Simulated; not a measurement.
**The self-interstitial O_i (10-fold void) in LiMgVO4 (Cmcm) at charge −1**

Wanted: the geometry of O_i (10-fold void) at charge −1 in LiMgVO4 (Cmcm), and the states that it brings. We take a cell of 56 host atoms with 1 O put in.

Program: an electronic-structure code. Level of theory: plane-wave PAW DFT, PBEsol; relaxation and single points of a defect supercell at fixed charge in a uniform background. Results are calculated unless marked as measured.

## 1. Starting point

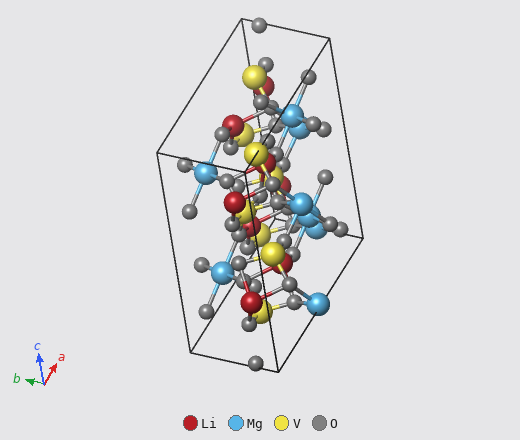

The starting structure, seen slightly off an axis (lithium red, magnesium blue, vanadium yellow, oxygen grey). Bonds to atoms that aren't drawn are left out. Some periodic images of atoms are drawn too.

The cell holds 57 atoms: 8 Li, 8 Mg, 8 V and 33 O. Cell: a = 10.594 Å, b = 8.385 Å, c = 10.248 Å, α = 68.5°, β = 47.4°, γ = 64.1°. It derives from LiMgVO4 (space group Cmcm). Nearest the centre at fractional (0.512, 0.488, 0.488): O57 at 0.00 Å, V18 at 2.00 Å, V23 at 2.00 Å, O31 at 2.00 Å, O45 at 2.00 Å, Li2 at 2.09 Å, Li7 at 2.09 Å, O52 at 2.18 Å. The cell carries charge −1.

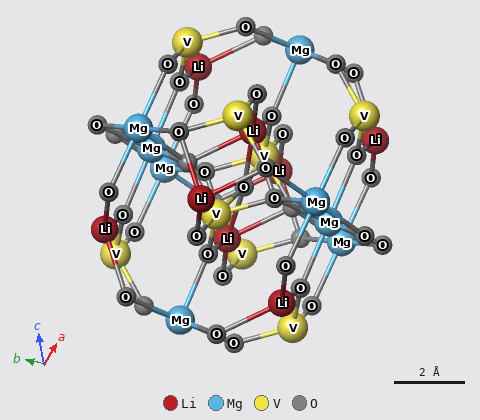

The atoms within 5 Å of the centre.

The host's dielectric constants go in as inputs: (3.63, 3.69, 3.60) for the electrons alone, (12.15, 8.58, 7.38) with the ions, from a response run on this crystal (DFPT, PBEsol) at that run's own cell.

The cell's shortest repeat is 8.4 Å.

The total moment is held at 1 μB.

## 2. Geometry, PBEsol

Random displacements of about 0.05 Å break the site symmetry at the start, so that the relaxation can reach a distorted minimum if there is one. Forces are taken at one point at (¼, ¼, ¼). The cell holds 1 electron more than the neutral one, with a uniform background that keeps it neutral on the whole. The electron count is odd, so at least one spin is unpaired; this run locks the moment at 1 μB.

File qm1_M1.relax/input.yaml:

```yaml
crystal:
  lattice:
    - [0.0, 8.5717248, 6.22503206]
    - [5.61714234, 0.0, 6.22503206]
    - [5.61714234, 8.5717248, 0.0]
  atoms:
    - { symbol: Li, position: [0.4561773, 0.2938227, 0.2061773] }
    - { symbol: Li, position: [0.4561773, 0.2938227, 0.7061773] }
    - { symbol: Li, position: [0.9561773, 0.7938227, 0.2061773] }
    - { symbol: Li, position: [0.9561773, 0.7938227, 0.7061773] }
    - { symbol: Li, position: [0.0438227, 0.2061773, 0.2938227] }
    - { symbol: Li, position: [0.0438227, 0.2061773, 0.7938227] }
    - { symbol: Li, position: [0.5438227, 0.7061773, 0.2938227] }
    - { symbol: Li, position: [0.5438227, 0.7061773, 0.7938227] }
    - { symbol: Mg, position: [0.0, 0.5, 0.0] }
    - { symbol: Mg, position: [0.0, 0.5, 0.5] }
    - { symbol: Mg, position: [0.5, 0.0, 0.0] }
    - { symbol: Mg, position: [0.5, 0.0, 0.5] }
    - { symbol: Mg, position: [0.25, 0.75, 0.25] }
    - { symbol: Mg, position: [0.25, 0.75, 0.75] }
    - { symbol: Mg, position: [0.75, 0.25, 0.25] }
    - { symbol: Mg, position: [0.75, 0.25, 0.75] }
    - { symbol: V, position: [0.30234376, 0.44765624, 0.05234376] }
    - { symbol: V, position: [0.30234376, 0.44765624, 0.55234376] }
    - { symbol: V, position: [0.80234376, 0.94765624, 0.05234376] }
    - { symbol: V, position: [0.80234376, 0.94765624, 0.55234376] }
    - { symbol: V, position: [0.19765624, 0.05234376, 0.44765624] }
    - { symbol: V, position: [0.19765624, 0.05234376, 0.94765624] }
    - { symbol: V, position: [0.69765624, 0.55234376, 0.44765624] }
    - { symbol: V, position: [0.69765624, 0.55234376, 0.94765624] }
    - { symbol: O, position: [0.35567399, 0.61446977, 0.38553023] }
    - { symbol: O, position: [0.35567399, 0.61446977, 0.88553023] }
    - { symbol: O, position: [0.85567399, 0.11446977, 0.38553023] }
    - { symbol: O, position: [0.85567399, 0.11446977, 0.88553023] }
    - { symbol: O, position: [0.25754378, 0.99245622, 0.26235582] }
    - { symbol: O, position: [0.25754378, 0.99245622, 0.76235582] }
    - { symbol: O, position: [0.75754378, 0.49245622, 0.26235582] }
    - { symbol: O, position: [0.75754378, 0.49245622, 0.76235582] }
    - { symbol: O, position: [0.24245622, 0.50754378, 0.23764418] }
    - { symbol: O, position: [0.24245622, 0.50754378, 0.73764418] }
    - { symbol: O, position: [0.74245622, 0.00754378, 0.23764418] }
    - { symbol: O, position: [0.74245622, 0.00754378, 0.73764418] }
    - { symbol: O, position: [0.36446977, 0.10567399, 0.39432601] }
    - { symbol: O, position: [0.36446977, 0.10567399, 0.89432601] }
    - { symbol: O, position: [0.86446977, 0.60567399, 0.39432601] }
    - { symbol: O, position: [0.86446977, 0.60567399, 0.89432601] }
    - { symbol: O, position: [0.14432601, 0.88553023, 0.11446977] }
    - { symbol: O, position: [0.14432601, 0.88553023, 0.61446977] }
    - { symbol: O, position: [0.64432601, 0.38553023, 0.11446977] }
    - { symbol: O, position: [0.64432601, 0.38553023, 0.61446977] }
    - { symbol: O, position: [0.48764418, 0.26235582, 0.49245622] }
    - { symbol: O, position: [0.48764418, 0.26235582, 0.99245622] }
    - { symbol: O, position: [0.98764418, 0.76235582, 0.49245622] }
    - { symbol: O, position: [0.98764418, 0.76235582, 0.99245622] }
    - { symbol: O, position: [0.01235582, 0.23764418, 0.00754378] }
    - { symbol: O, position: [0.01235582, 0.23764418, 0.50754378] }
    - { symbol: O, position: [0.51235582, 0.73764418, 0.00754378] }
    - { symbol: O, position: [0.51235582, 0.73764418, 0.50754378] }
    - { symbol: O, position: [0.13553023, 0.39432601, 0.10567399] }
    - { symbol: O, position: [0.13553023, 0.39432601, 0.60567399] }
    - { symbol: O, position: [0.63553023, 0.89432601, 0.10567399] }
    - { symbol: O, position: [0.63553023, 0.89432601, 0.60567399] }
    - { symbol: O, position: [0.512065, 0.487935, 0.487935] }
  host:
    repeats: [1, 1, 1]
    atoms:
      - { symbol: Li, position: [0.4561773, 0.2938227, 0.2061773] }
      - { symbol: Li, position: [0.4561773, 0.2938227, 0.7061773] }
      # ... 54 more atoms of the perfect host
total_charge: -1
basis:
  ecutwfc: 420
  xc_grid: 2
hamiltonian:
  xc: pbesol
kpoints:
  mp_grid: { grid: [1, 1, 1], shift: [0.25, 0.25, 0.25] }
magnetization:
  spin_polarized: true
  initial_magnetization: 1
  spin_locking: { lock_magnetization: hard }
scf:
  occupations: { method: fixed }
  max_iter: 100
output:
  forces: true
  charged_corrections:
    epsilon: [3.63, 3.69, 3.6]
    static_epsilon: [12.15, 8.58, 7.38]
    defect_position: [0.512065, 0.487935, 0.487935]
relax:
  f_tol: 0.02
  max_steps: 80
  random_displacement: { amplitude: 0.05, seed: 6793 }
checkpoint:
  write: "../qm1_M1.relax.run"
  compress: false
  write_wavefunctions: true
  write_every: 100000
```

Started as:

```console
$ dft run input.yaml --threads 4 --pin off --max-ram 7536MiB --backend cpu --events-out ev --progress --plain --runs-dir out
```

Numbers of over 12 decimals in the logs are rounded to 6 here.

Log:

```text
[... repeated set-up lines and file paths are left out, and long positions are rounded to six places ...]
Engine: dft, aarch64-unknown-linux-gnu
Pseudopotentials: kind: paw
Pseudopotential: Li, paw, valence charge 3, recommended cutoff 420 eV (normal), Li.paw
Pseudopotential: Mg, paw, valence charge 10, recommended cutoff 420 eV (normal), Mg.paw
Pseudopotential: V, paw, valence charge 13, recommended cutoff 420 eV (normal), V.paw
Pseudopotential: O, paw, valence charge 6, recommended cutoff 420 eV (normal), O.paw
Functional definition: PBEsol
  exchange = pbesol_x
  correlation = pbesol_c
Crystal: 57 atoms, lattice volume = 599.453 Å³
Basis set: ecut = 420 eV, 11639 PW (Γ), exchange–correlation on 144×120×144 points (8 copies of the dense FFT grid, shifted against one another)
Bands: 261, of which v1, the nominal top of the filled ones, is band 204 counted from 1 (203 counted from 0)
Symmetry: 1 space group operations
k-points: 1
Non-local potential: Li, projectors of the file, l = 0: 3, l = 1: 2, l = 2: 1
Non-local potential: Mg, projectors of the file, l = 0: 3, l = 1: 2, l = 2: 1
Non-local potential: V, projectors of the file, l = 0: 3, l = 1: 2, l = 2: 3, l = 3: 1
Non-local potential: O, projectors of the file, l = 0: 2, l = 1: 2, l = 2: 1
PAW form: soft (Blöchl's): semilocal exchange-correlation on the pseudo side does not see the compensation charge
PAW frozen core: Mg, regenerated for the run's functional, and the local potential with it (the file was generated under x = pbe(κ = 0.804, μ = 0.219515), c = pbe(β = 0.066725))
PAW frozen core: V, regenerated for the run's functional, and the local potential with it (the file was generated under x = pbe(κ = 0.804, μ = 0.219515), c = pbe(β = 0.066725))
PAW frozen core: O, regenerated for the run's functional, and the local potential with it (the file was generated under x = pbe(κ = 0.804, μ = 0.219515), c = pbe(β = 0.066725))
PAW one-centre angular grid: Li, 110 points (default); XC on 64 Gauss nodes
PAW one-centre angular grid: Mg, 110 points (default); XC on 64 Gauss nodes
PAW one-centre angular grid: V, 590 points (default); XC on 64 Gauss nodes
PAW one-centre angular grid: O, 110 points (default); XC on 64 Gauss nodes
Initial density: superposition of atomic densities (chi_scale 0.1, normalization cell, long waves kept (reshape's long-wave potential 0.25 eV rms))
Starting moments: Σ|m| = 1 μB on 57 of 57 sites
Initial wavefunctions: pseudopotential atomic-orbital guess
Functional: x = pbesol(κ = 0.804, μ = 0.123457), c = pbesol(β = 0.046)
SCF iter   1: F=—  HF=-58564.285109 eV  |F-HF|=—  |Δ(HF+E_count)|=         —  Δρ=5.93e-2 (↑5.93e-2 ↓5.53e-2)  dr2=1.19e2  dr2_m=1.78e-1  M=1.000 μB ∫|m|=1.027 μB  β_m=0.30  ethr=3.10e-3  ⟨swp⟩=4.0  Hψ=1624  notcnv=0  defer=90
preconditioner: auto → Resta (q_TF=auto, 2.558 Å⁻¹)  ε∞=5.7  [insulator: Δε(μ)=0.017 eV  Ē_g=11.317 eV  n_scr=174 (ndim 8)  ℏωp=24.6 eV  f_vac=0.000  ε∞_Penn≈5.7]
spin=Collinear: Resta preconditioning applied to the charge; magnetization (m = ρ↑ − ρ↓) channel mixes plain (no charge-response kernel on spin).
SCF iter   2: F=—  HF=-58561.980383 eV  |F-HF|=—  |Δ(HF+E_count)|=    2.30e0  Δρ=4.25e-2 (↑4.25e-2 ↓3.69e-2)  dr2=3.57e1  dr2_m=4.85e-1  M=1.000 μB ∫|m|=1.054 μB  β_m=0.27  ethr=3.10e-3  ⟨swp⟩=3.0  Hψ=940  notcnv=0  defer=110
SCF iter   3: F=—  HF=-58557.663449 eV  |F-HF|=—  |Δ(HF+E_count)|=    4.32e0  Δρ=2.67e-2 (↑2.67e-2 ↓2.27e-2)  dr2=1.15e1  dr2_m=4.75e-1  M=1.000 μB ∫|m|=1.065 μB  β_m=0.25  ethr=3.10e-3  ⟨swp⟩=2.0  Hψ=832  notcnv=0  defer=96
SCF iter   4: F=—  HF=-58556.481152 eV  |F-HF|=—  |Δ(HF+E_count)|=    1.18e0  Δρ=1.68e-2 (↑1.59e-2 ↓1.68e-2)  dr2=4.87e0  dr2_m=2.07e-1  M=1.000 μB ∫|m|=1.065 μB  β_m=0.36  ethr=2.82e-3  ⟨swp⟩=2.5  Hψ=764  notcnv=0  defer=95
SCF iter   5: F=—  HF=-58557.511852 eV  |F-HF|=—  |Δ(HF+E_count)|=    1.03e0  Δρ=3.65e-2 (↑3.62e-2 ↓3.65e-2)  dr2=5.08e1  dr2_m=7.67e-3  M=1.000 μB ∫|m|=1.122 μB  β_m=0.75  ethr=1.20e-3  ⟨swp⟩=2.0  Hψ=866  notcnv=0  defer=104  recentre
SCF iter   6: F=—  HF=-58557.519530 eV  |F-HF|=—  |Δ(HF+E_count)|=   7.68e-3  Δρ=2.04e-2 (↑1.99e-2 ↓2.04e-2)  dr2=1.20e1  dr2_m=1.90e-2  M=1.000 μB ∫|m|=1.350 μB  β_m=0.50  ethr=1.20e-3  ⟨swp⟩=2.0  Hψ=939  notcnv=0  defer=98
SCF iter   7: F=—  HF=-58556.048409 eV  |F-HF|=—  |Δ(HF+E_count)|=    1.47e0  Δρ=6.60e-3 (↑6.60e-3 ↓4.85e-3)  dr2=6.29e-1  dr2_m=4.11e-2  M=1.000 μB ∫|m|=1.239 μB  β_m=0.48  ethr=1.20e-3  ⟨swp⟩=2.0  Hψ=833  notcnv=0  defer=107
SCF iter   8: F=—  HF=-58555.973146 eV  |F-HF|=—  |Δ(HF+E_count)|=   7.53e-2  Δρ=4.55e-3 (↑4.55e-3 ↓3.40e-3)  dr2=2.75e-1  dr2_m=2.94e-2  M=1.000 μB ∫|m|=1.214 μB  β_m=0.74  ethr=1.55e-4  ⟨swp⟩=3.0  Hψ=556  notcnv=0  defer=109
SCF iter   9: F=—  HF=-58555.997109 eV  |F-HF|=—  |Δ(HF+E_count)|=   2.40e-2  Δρ=3.80e-3 (↑3.31e-3 ↓3.80e-3)  dr2=3.50e-1  dr2_m=4.30e-3  M=1.000 μB ∫|m|=1.160 μB  β_m=0.60  ethr=6.75e-5  ⟨swp⟩=4.0  Hψ=779  notcnv=0  defer=111
SCF iter  10: F=—  HF=-58555.965981 eV  |F-HF|=—  |Δ(HF+E_count)|=   3.11e-2  Δρ=2.02e-3 (↑1.82e-3 ↓2.02e-3)  dr2=1.36e-1  dr2_m=6.18e-4  M=1.000 μB ∫|m|=1.145 μB  β_m=0.57  ethr=6.75e-5  ⟨swp⟩=3.0  Hψ=566  notcnv=0  defer=108
SCF iter  11: F=—  HF=-58555.956961 eV  |F-HF|=—  |Δ(HF+E_count)|=   9.02e-3  Δρ=1.49e-3 (↑1.49e-3 ↓1.48e-3)  dr2=9.66e-2  dr2_m=3.64e-5  M=1.000 μB ∫|m|=1.138 μB  β_m=0.51  ethr=3.35e-5  ⟨swp⟩=2.0  Hψ=436  notcnv=0  defer=111
SCF iter  12: F=—  HF=-58555.951173 eV  |F-HF|=—  |Δ(HF+E_count)|=   5.79e-3  Δρ=1.27e-3 (↑1.27e-3 ↓1.19e-3)  dr2=6.72e-2  dr2_m=6.78e-5  M=1.000 μB ∫|m|=1.136 μB  β_m=0.46  ethr=2.37e-5  ⟨swp⟩=2.0  Hψ=431  notcnv=0  defer=109
SCF iter  13: F=—  HF=-58555.937448 eV  |F-HF|=—  |Δ(HF+E_count)|=   1.37e-2  Δρ=6.22e-4 (↑4.36e-4 ↓6.22e-4)  dr2=6.16e-3  dr2_m=2.88e-4  M=1.000 μB ∫|m|=1.151 μB  β_m=0.42  ethr=1.65e-5  ⟨swp⟩=3.0  Hψ=743  notcnv=0  defer=110
SCF iter  14: F=—  HF=-58555.937731 eV  |F-HF|=—  |Δ(HF+E_count)|=   2.83e-4  Δρ=2.49e-4 (↑2.19e-4 ↓2.49e-4)  dr2=1.07e-3  dr2_m=1.17e-4  M=1.000 μB ∫|m|=1.151 μB  β_m=0.53  ethr=1.51e-6  ⟨swp⟩=2.0  Hψ=559  notcnv=0  defer=104
SCF iter  15: F=—  HF=-58555.937750 eV  |F-HF|=—  |Δ(HF+E_count)|=   1.89e-5  Δρ=1.76e-4 (↑1.76e-4 ↓1.62e-4)  dr2=8.17e-4  dr2_m=2.34e-5  M=1.000 μB ∫|m|=1.154 μB  β_m=0.53  ethr=2.62e-7  ⟨swp⟩=2.0  Hψ=704  notcnv=0  defer=106
SCF iter  16: F=—  HF=-58555.937655 eV  |F-HF|=—  |Δ(HF+E_count)|=   9.45e-5  Δρ=6.17e-5 (↑5.93e-5 ↓6.17e-5)  dr2=9.55e-5  dr2_m=4.99e-6  M=1.000 μB ∫|m|=1.158 μB  β_m=0.59  ethr=2.01e-7  ⟨swp⟩=2.0  Hψ=626  notcnv=0  defer=104
[...]
relax step  29: F+E_penalty+E_count = -58560.22942005 eV  Δ(F+E_penalty+E_count) = -2.479e-2 eV  max|allowed force component| = 1.866e-1 eV/Å  Δτ_max = 0.1954 Å  (7 SCF iters, dr2 threshold 4.03e-5 eV, accepted)
relax step  30: F+E_penalty+E_count = -58560.23438105 eV  Δ(F+E_penalty+E_count) = -4.961e-3 eV  max|allowed force component| = 7.612e-2 eV/Å  Δτ_max = 0.0646 Å  (7 SCF iters, dr2 threshold 3.01e-5 eV, accepted)
relax step  31: F+E_penalty+E_count = -58560.22247760 eV  Δ(F+E_penalty+E_count) = +1.190e-2 eV  max|allowed force component| = 2.715e-1 eV/Å  Δτ_max = 0.2000 Å  (9 SCF iters, dr2 threshold 9.64e-7 eV, rejected (line search))
relax step  32: F+E_penalty+E_count = -58560.23970990 eV  Δ(F+E_penalty+E_count) = -5.329e-3 eV  max|allowed force component| = 8.376e-2 eV/Å  Δτ_max = 0.0990 Å  (11 SCF iters, accepted)
relax step  33: F+E_penalty+E_count = -58560.24109006 eV  Δ(F+E_penalty+E_count) = -1.380e-3 eV  max|allowed force component| = 1.129e-1 eV/Å  Δτ_max = 0.1000 Å  (9 SCF iters, dr2 threshold 1.17e-6 eV, accepted)
relax step  34: F+E_penalty+E_count = -58560.24271791 eV  Δ(F+E_penalty+E_count) = -1.628e-3 eV  max|allowed force component| = 2.874e-2 eV/Å  Δτ_max = 0.0251 Å  (5 SCF iters, dr2 threshold 1.28e-5 eV, accepted)
relax step  35: F+E_penalty+E_count = -58560.24409527 eV  Δ(F+E_penalty+E_count) = -1.377e-3 eV  max|allowed force component| = 1.404e-2 eV/Å  Δτ_max = 0.0695 Å  (9 SCF iters, accepted)
relax step  36: F+E_penalty+E_count = -58560.24579745 eV  Δ(F+E_penalty+E_count) = -1.702e-3 eV  max|allowed force component| = 8.766e-2 eV/Å  Δτ_max = 0.1951 Å  (11 SCF iters, accepted)
relax step  37: F+E_penalty+E_count = -58560.24708093 eV  Δ(F+E_penalty+E_count) = -1.283e-3 eV  max|allowed force component| = 2.238e-2 eV/Å  Δτ_max = 0.0524 Å  (7 SCF iters, dr2 threshold 1.83e-6 eV, accepted)
relax step  38: F+E_penalty+E_count = -58560.24736576 eV  Δ(F+E_penalty+E_count) = -2.848e-4 eV  max|allowed force component| = 2.128e-2 eV/Å  Δτ_max = 0.0207 Å  (8 SCF iters, accepted)
relax step  39: F+E_penalty+E_count = -58560.24741700 eV  Δ(F+E_penalty+E_count) = -5.124e-5 eV  max|allowed force component| = 2.135e-2 eV/Å  Δτ_max = 0.0093 Å  (8 SCF iters, accepted)
relax step  40: F+E_penalty+E_count = -58560.24746215 eV  Δ(F+E_penalty+E_count) = -4.515e-5 eV  max|allowed force component| = 6.319e-3 eV/Å  Δτ_max = 0.0050 Å  (6 SCF iters, dr2 threshold 4.12e-7 eV, accepted)
iter 1 solved again at ethr=9.58e-11 eV; its pass at ethr=3.10e-3 eV (dr2=3.90e-7 eV) is discarded
SCF iter   1: F=—  HF=-58560.247462 eV  |F-HF|=—  |Δ(HF+E_count)|=         —  Δρ=4.24e-6 (↑3.85e-6 ↓4.24e-6)  dr2=3.90e-7  dr2_m=3.89e-9  M=1.000 μB ∫|m|=1.128 μB  β_m=0.30  ethr=9.58e-11  ⟨swp⟩=1.0  Hψ=1214  notcnv=0  defer=96
SCF iter   2: F=-58560.247462 eV  HF=-58560.247462 eV  |F-HF|=1.25e-9  |Δ(HF+E_count)|=   4.76e-8  Δρ=1.34e-6 (↑1.27e-6 ↓1.34e-6)  dr2=5.27e-8  dr2_m=1.13e-9  M=1.000 μB ∫|m|=1.128 μB  ethr=2.46e-11  ⟨swp⟩=2.0  Hψ=1229  notcnv=0
SCF 41 converged in 2 iterations: F = -58560.247462 eV  dr2 = 5.27e-8
relax step  41: F+E_penalty+E_count = -58560.24746240 eV  Δ(F+E_penalty+E_count) = -2.448e-7 eV  max|allowed force component| = 6.358e-3 eV/Å  Δτ_max = 0.0000 Å  (2 SCF iters, accepted)
NSCF: frozen V_eff on 1 k-points
the band table was solved once a step of the walk had ended and its energy, with any forces and stress, was formed, with the checks that follow a solve (2139 applications of the Hamiltonian). They found nothing against the state; [...]
SCF converged after 2 iterations
Magnetization: 1.0000 μB (204.0000 up, 203.0000 down)
Absolute magnetization: 1.1324 μB (∫|ρ↑−ρ↓|, with the PAW one-centre terms)
Spin contamination: 0.0054 ħ² per cell (⟨S²⟩ above its minimum at these occupations)
Per-site moments (μB) at R_I (Å): [(-4.961080607901699e-6, 0.778757), (0.000959234, 0.762867), (9.588189206913537e-5, 0.790148), [... 54 left out ...]
Free energy (F): -58560.247462 eV
Harris-Foulkes:  -58560.247462 eV  (|F-HF|=1.25e-9)
Internal energy: -58560.247462 eV  (E = F + TS)
E sigma→0 (E₀):  -58560.247462 eV
Fermi energy:    6.724007 (↑ 6.724007, ↓ 5.989439) eV
--- Per-component energies (eV) ---
  E_band       = -5776.039177
  E_kinetic    = 9288.524647
  E_local      = -36356.101258  (includes V_loc(G=0)·N_el)
  E_nonlocal   = 1705.388155
  E_hartree    = 13726.872348
  E_xc         = -3775.272813
  E_vxc        = -4838.867147  (∫ρ·V_xc dr)
  E_paw        = -16104.253659  (= ΣΔE_a)
  E_vpaw       = -3028.814313  (= ΣTr[D̂ρ^β])
  E_aug_tail   = 0.083425  (compensation charges beyond the density's cutoff)
  E_ewald      = -27048.321140
  E_core_change = 2.832832  (= ΣΔE_core)
  E_smearing   = -0.000000  (= −TS)
  E_closure    = 0.000000  (closes the sum)
  E_deformation_potential = -15.842007  (in the stress; not in F)
  Σ components = -58560.247462   (vs F -58560.247462, Δ=0.00e0)
--- Forces (eV/Å), atoms counted from 1 ---
  atom   1  Li     0.00100915     0.00258898     0.00458753
  atom   2  Li    -0.00218219     0.00350542    -0.00436836
  [... 4 atoms left out ...]
  atom   7  Li    -0.00054688     0.00107814     0.00131774
  [... 10 atoms left out ...]
  atom  18  V     -0.00011663     0.00192307    -0.00092964
  [... 4 atoms left out ...]
  atom  23  V     -0.00374872    -0.00343154     0.00117215
  [... 1 atom left out ...]
  atom  25  O      0.00106532     0.00145734    -0.00258762
  [... 5 atoms left out ...]
  atom  31  O     -0.00015340     0.00165688     0.00128284
  [... 2 atoms left out ...]
  atom  34  O     -0.00333071     0.00189673     0.00289353
  [... 10 atoms left out ...]
  atom  45  O      0.00108074    -0.00269094    -0.00001043
  [... 6 atoms left out ...]
  atom  52  O      0.00150662    -0.00073649     0.00078001
  [... 4 atoms left out ...]
  atom  57  O      0.00524248    -0.00635803     0.00170077
  max |Σ_I F_I| component: 2.64e-5 eV/Å
--- Charged-cell corrections in eV (Makov–Payne, q = -1.000 e, ε = [12.150, 8.580, 7.380]) ---
  F (periodic)     = -58560.247462  (uncorrected; the corrections below are reported, never added to it)
  E_corr1          = +0.266744  (monopole, q²α_M/2ε̄L, of the cell on which ε is isotropic)
  F Makov-Payne    = -58559.980718  (F + E_corr1; no measured alignment; for a localised charge, not one spread in a band: unchecked)
  no potential alignment in this run, which stands beside a crystal: run the host's input off dft write-host-input, and read the two finished runs by dft place-levels (neither reads a slab, a wire or a sheet, whose cell leaves a vacuum)
--- Band table (eV) ---
  k-point 0 ↑: bands = ["-66.7331", "-66.6046", "-66.5823", "-66.5669", [... 253 left out ...] "15.4102", "15.6693", "15.9754", "16.0418"]
  k-point 0 ↓: bands = ["-66.7331", "-66.6057", "-66.5823", "-66.5669", [... 253 left out ...] "15.4199", "15.6798", "15.9859", "16.0535"]
--- Relaxed structure (41 steps of the walk, 37 accepted, 0 SCFs on fresh bases) ---
  F+E_penalty+E_count = -58560.24746240 eV   max|allowed force component| = 6.358e-3 eV/Å
  atoms:
    - { symbol: Li, position: [0.442058, 0.303394, 0.220856] }
    - { symbol: Li, position: [0.507699, 0.258097, 0.670994] }
    [... 4 atoms left out ...]
    - { symbol: Li, position: [0.544550, 0.707293, 0.297973] }
    [... 10 atoms left out ...]
    - { symbol: V, position: [0.315325, 0.450898, 0.543412] }
    [... 4 atoms left out ...]
    - { symbol: V, position: [0.699243, 0.552647, 0.450467] }
    [... 1 atom left out ...]
    - { symbol: O, position: [0.364866, 0.613152, 0.370987] }
    [... 5 atoms left out ...]
    - { symbol: O, position: [0.754277, 0.490295, 0.267979] }
    [... 2 atoms left out ...]
    - { symbol: O, position: [0.139710, 0.556144, 0.752242] }
    [... 10 atoms left out ...]
    - { symbol: O, position: [0.497253, 0.251805, 0.479056] }
    [... 6 atoms left out ...]
    - { symbol: O, position: [0.528244, 0.751205, 0.500698] }
    [... 4 atoms left out ...]
    - { symbol: O, position: [0.394703, 0.493853, 0.641241] }
```

Run time: 8.5 min. Hardware: 4 threads of Arm Neoverse V2, shared host; peak memory 2 GiB; 33 min of CPU time.

(Part 1 of 2 ends here.)

[Logs are printed without paths, hosts, clocks, repeated set-up lines and the standing remarks that a program may print on its own settings, such as how far it seeks lower states.]

[Hosts, paths, dates, database ids (printed as entryN), source tags and the programs' standing remarks are cut or masked in the printed files.]

[A defect's name tells the site on which it was built; relaxed atoms can leave that site.]

[For some hosts the program warned that the k-mesh of the response run may be too coarse for force constants and the static dielectric constant; such warnings are not shown here.]
